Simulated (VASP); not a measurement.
# Where the states of CaPd₂As₂ lie

CaPd₂As₂, tetragonal, space group I4/mmm (No. 139), a = 4.317 Å and c = 10.229 Å. A rev-vdW-DF2 calculation by VASP (11 × 11 × 11 k-points). The cell was relaxed with rev-vdW-DF2. Zero is the Fermi level.

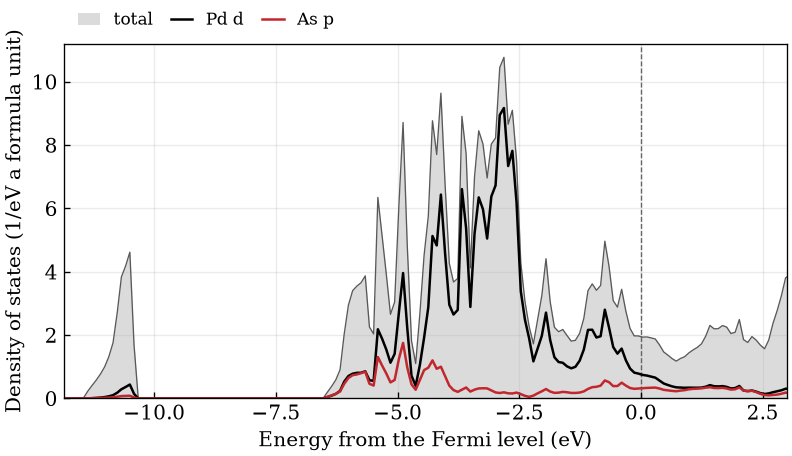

At the Fermi level there are 2.0 states per eV and formula unit. By $\gamma = \pi^2 k_B^2 N(E_F)/3$ this means an electronic heat capacity of 4.6 mJ/(mol K²) times the temperature, before electron–phonon coupling raises it. From about −6.4 eV up to zero the filled states follow one another without a break and hold 28 electrons a formula unit; taken together they are mostly Pd d (about 60 %). Below them, between −11.4 and −10.4 eV, lie states for 2 electrons: mostly As s (about 55 %). The run's other 10 electrons a formula unit lie deeper. Shares are parts of the total, and like the curves by orbital they count only what lies inside spheres round the atoms. The run leaves out spin–orbit coupling, which splits some of these states by up to a few tenths of an eV.

Run time: 3.6 min on 4 MPI ranks of AMD EPYC 7R43 (Zen 3), shared host (VASP, SCF and DOS, rev-vdW-DF2, CaAs2Pd2, 5 atoms, k-mesh 11×11×11, cutoff 400 eV).
